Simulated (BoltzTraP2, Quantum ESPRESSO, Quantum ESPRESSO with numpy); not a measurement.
## BN: Seebeck coefficient, 600 K against p-type doping, fitted and tested on a withheld row

The database entry behind the starting cell differs from later determinations by our own check (about 0.3 % short, minor phase), so it need not match the best structure at ambient conditions.

System: BN, 2 B and 2 N in the cell, space group P6_3/mmc. Cell as run: a = 2.498, b = 2.498, c = 6.636 Å, angles 90.0, 90.0, 120.0°, 4 atoms. From the study “BN: band edges, effective masses and transport”.

Method: DFT PBEsol, scalar-relativistic, plane waves, PseudoDojo norm-conserving pseudopotentials (Quantum ESPRESSO 7.5). Settings shared by all rows: cutoff 84 Ry. Semilocal functionals usually give gaps that are too small, and light masses that are too light along with them.

Mean of the diagonal.

The table, with one value held back:

| p-type doping (cm⁻³) | Seebeck coefficient, 600 K (μV/K) |
| --- | --- |
| 1.000e17 | ? |
| 1.000e18 | 787.8 |
| 3.000e18 | 693.1 |
| 1.000e19 | 589.4 |
| 3.000e19 | 494.7 |
| 1.000e20 | 391.0 |
| 3.000e20 | 296.5 |
| 1.000e21 | 193.6 |

**Question.** What Seebeck coefficient, 600 K should the row at p-type doping = 1.000e17 cm⁻³ hold? Fit a suitable law to the other rows.

**Law.** For a non-degenerate semiconductor the Seebeck coefficient moves by (k/e) ln 10 = 198 μV/K for each decade of carriers, a straight line in log10 n. Only rows with |S| over 200 μV/K (a picked bound, near the onset of degeneracy) and past any maximum of |S| are used. In symbols, S = c0 + c1 log10 n, with Seebeck coefficient, 600 K in μV/K.

**Fit.** Least squares on 6 rows: the means are 19.2385 for log10 n and 542.083 for the value; the sums about the means are Sxx = 4.34129 and Sxy = -861.11. So c1 = Sxy/Sxx = -198.353 and c0 = 542.083 − c1 × 19.2385 = 4358.1.

| p-type doping (cm⁻³) | log10 n | computed | fit | computed − fit |
| --- | --- | --- | --- | --- |
| 1.000e18 | 18 | 787.8 | 787.75 | 0.05 |
| 3.000e18 | 18.477 | 693.1 | 693.13 | -0.03 |
| 1.000e19 | 19 | 589.4 | 589.39 | 0.01 |
| 3.000e19 | 19.477 | 494.7 | 494.78 | -0.08 |
| 1.000e20 | 20 | 391.0 | 391.04 | -0.04 |
| 3.000e20 | 20.477 | 296.5 | 296.43 | 0.07 |

The slope is -198 μV/K a decade, 100 % of the non-degenerate 198.

**Prediction.** At p-type doping = 1.000e17 cm⁻³, log10 n = 17, so the law predicts 986.10 μV/K. The computed value is 986.2 μV/K, 0.10 above the prediction (under 0.1 % of it). The row lies beyond the fitted rows, so this is an extrapolation. The miss is 1.9 times the rms residual of the fit, 0.05.

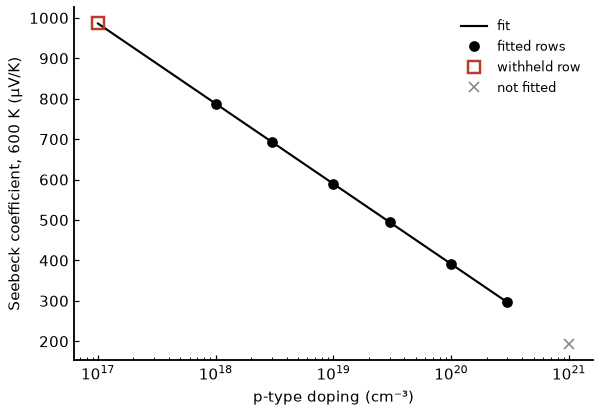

The rows, the fitted law and the withheld row.

Measured cost of this study's runs, whether or not they are used above (Quantum ESPRESSO's pw.x, PBEsol, BN, 4 atoms, cutoff 84 Ry), all on 8 MPI ranks of Intel Xeon 6975P-C (Granite Rapids), shared host:

| run | k-mesh | dense mesh | runs | wall time |
| --- | --- | --- | --- | --- |
| SCF | 9×9×4 | – | 1 | 3.3 s |
| SCF | 12×12×4 | – | 1 | 7.8 s |
| states at fixed density | 30×30×10 | 30×30×10 | 1 | 27 s |
| bands at fixed density | – | – | 3 | 2.4 to 14 s each |

Each time is that of one step. Some steps read the files of earlier runs, which need not all be listed here.

[Hosts, paths, dates, database ids (printed as entryN), source tags and the programs' standing remarks are cut or masked in the printed files.]
